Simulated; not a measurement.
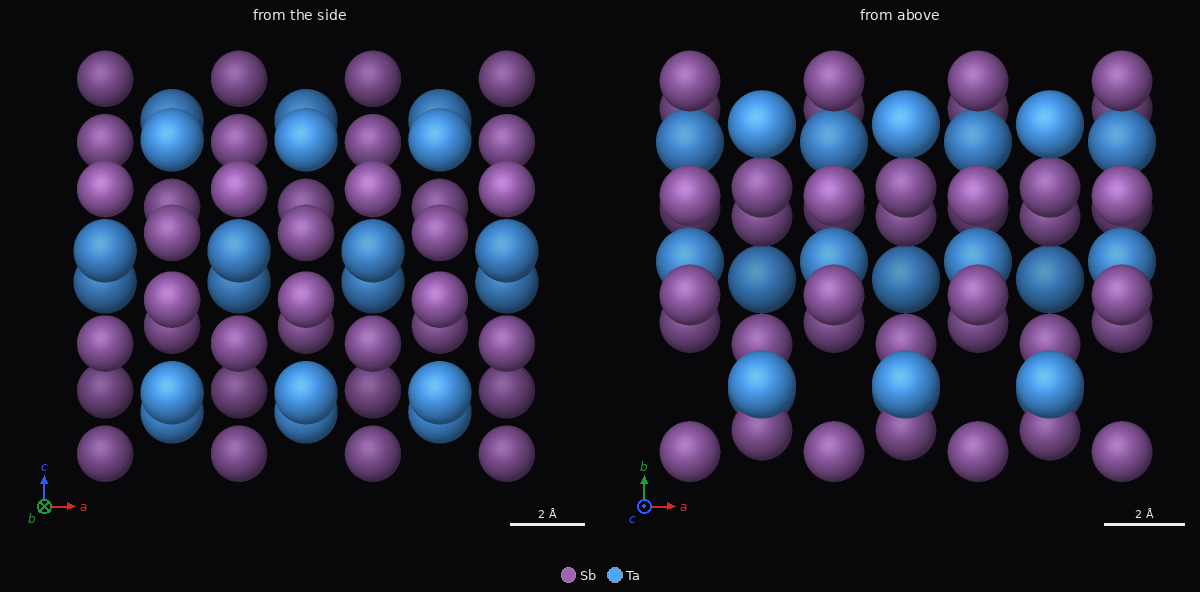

A spheres-only picture of a periodic slab, seen from the side and from above. The surface normal points up in side views; the vacuum is left out. 3×1 cells are drawn in the plane, with atoms at the edges repeated.

The cell holds 6 Ta, 10 Sb. The slab was cut from bulk TaSb2 (C2/m).

Question: Give the termination of both faces.

Answer: The top face ends in Sb, the bottom face in Sb. The two faces are alike.

Question: How far apart are the outermost atoms along the normal?

Answer: About 10 Å from the lowest to the highest atom.

Question: Which lattice plane is parallel to the surface?

Answer: (1 0 -1).

Provenance: a structure listed in the Materials Project, from which a slab was cut. The atoms were relaxed in a fixed cell with DFT PBEsol, scalar-relativistic, plane waves, PAW.

The PBEsol relaxation behind this (16 atoms in its input) needed 15 min (wall time) on 4 threads of Arm Neoverse V1, with a peak memory of 3.2 GiB. The host was shared, so the time is rough. The program was a development build.
